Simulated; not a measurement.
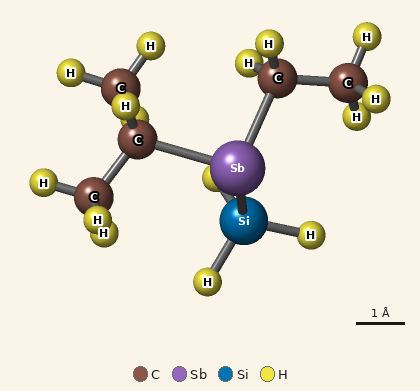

The structure as given in the input (ball-and-stick view, seen at a tilt). Sticks mark near contacts. Bond lengths as drawn: C–C 1.52 Å, C–H 1.09 to 1.10 Å, C–Sb 2.18 to 2.19 Å, H–Si 1.49 Å and Sb–Si 2.57 Å.

Single-point calculation of C$_{5}$H$_{15}$SbSi

The run: single-point calculation of C$_{5}$H$_{15}$SbSi. Method and program: RKS CAM-B3LYP-d4/def2-mTZVPP.

The geometry comes from this level: PBE0-D4/def2-TZVP.

### The input
```yaml
crystal:
  periodic: [false, false, false]
  atoms:
    - {symbol: C, position_ang: [-0.754252, -3.076698, -0.394127]}
    - {symbol: C, position_ang: [-0.549640, -1.642324, -0.847036]}
    - {symbol: Sb, position_ang: [0.957207, -0.583510, 0.317962]}
    - {symbol: Si, position_ang: [-0.534772, -0.470494, 2.405481]}
    - {symbol: C, position_ang: [0.369307, 1.413975, -0.367348]}
    - {symbol: C, position_ang: [0.730617, 1.575237, -1.833407]}
    - {symbol: C, position_ang: [1.011294, 2.484296, 0.496367]}
    - {symbol: H, position_ang: [0.176830, -3.648393, -0.432231]}
    - {symbol: H, position_ang: [-1.124734, -3.128144, 0.632936]}
    - {symbol: H, position_ang: [-1.480818, -3.593013, -1.028989]}
    - {symbol: H, position_ang: [-0.204836, -1.607765, -1.883383]}
    - {symbol: H, position_ang: [-1.476579, -1.067027, -0.788817]}
    - {symbol: H, position_ang: [-0.671781, -1.809176, 3.042902]}
    - {symbol: H, position_ang: [0.036861, 0.459168, 3.418664]}
    - {symbol: H, position_ang: [-1.899628, 0.014623, 2.046922]}
    - {symbol: H, position_ang: [-0.718325, 1.452127, -0.253307]}
    - {symbol: H, position_ang: [1.810118, 1.484642, -1.989810]}
    - {symbol: H, position_ang: [0.238346, 0.832225, -2.465556]}
    - {symbol: H, position_ang: [0.431293, 2.565238, -2.197347]}
    - {symbol: H, position_ang: [0.719187, 2.400787, 1.546165]}
    - {symbol: H, position_ang: [0.721564, 3.483603, 0.151287]}
    - {symbol: H, position_ang: [2.103441, 2.430626, 0.451377]}
basis:
  gaussian: {orbitals: def2-mTZVPP}
hamiltonian: {xc: {name: CAM-B3LYP}, dispersion: d4}
```

Launched with:
```bash
dft run in.yaml --threads 4 --pin off --events-out ev --progress --plain --max-ram 66560MiB --backend cpu
```

### What the program printed
```
Functional definition: CAM-B3LYP
  name "CAM-B3LYP"
  cite "Yanai, Tew & Handy, Chem. Phys. Lett. 393, 51 (2004) doi:10.1016/j.cplett.2004.06.011"
  cite "Iikura, Tsuneda, Yanai & Hirao, J. Chem. Phys. 115, 3540 (2001) doi:10.1063/1.1383587"
  cite "Becke, Phys. Rev. A 38, 3098 (1988) doi:10.1103/PhysRevA.38.3098"
  cite "Lee, Yang & Parr, Phys. Rev. B 37, 785 (1988) doi:10.1103/PhysRevB.37.785"
  cite "Vosko, Wilk & Nusair, Can. J. Phys. 58, 1200 (1980) doi:10.1139/p80-159"
  parameter alpha = 0.19
  parameter beta = 0.46
  parameter omega = 0.33/bohr
  parameter ac = 0.81
  # Exact exchange under (alpha + beta erf(omega r))/r, Becke's under what is left of 1/r.
  exchange = (1 - alpha - beta)*b88_x + beta*b88_x_sr(omega) + alpha*exact_x + beta*exact_x_lr(omega)
  correlation = (1 - ac)*vwn5_c + ac*lyp_c
2416 factors; their error is unknown
692 factors; integrals over basis functions are off by at most 8.3e-6 eV
mean field evaluation 1: about -19832.3469 eV, gradient 6.9e1 eV
mean field evaluation 2: about -19830.4190 eV, gradient 7.2e1 eV
mean field evaluation 4: about -19843.2313 eV, gradient 3.4e0 eV
mean field evaluation 8: about -19843.2547 eV, gradient 6.0e-2 eV
mean field evaluation 16: about -19843.3887 eV, gradient 1.5e-4 eV
mean field -19843.38868509 eV, -729.2310838452 hartree, gradient 4.5e-5 eV, S^2 0.000000; 0 other end points of the search recorded, 0 dependent functions left out
reference -19843.38885972 eV, -729.2310902626 hartree; 41, 41 occupied and 192, 192 virtual orbitals, 2416 factors
Total energy: -19843.94246156 eV, -729.2514347551 hartree
```

### Results in brief

- outcome: converged
- total energy: −19843.9425 eV
- mean-field energy: −19843.3889 eV
- dispersion energy: −0.5536 eV
- SCF solution under orbital rotations: stable
- hardware: 4 CPU threads, shared host
- wall time: 5 s (CPU time 18 s)
- peak memory: 0.96 GiB

Hardware used: 4 threads of AMD EPYC 7R13. The machine was shared, and the program was a development build.
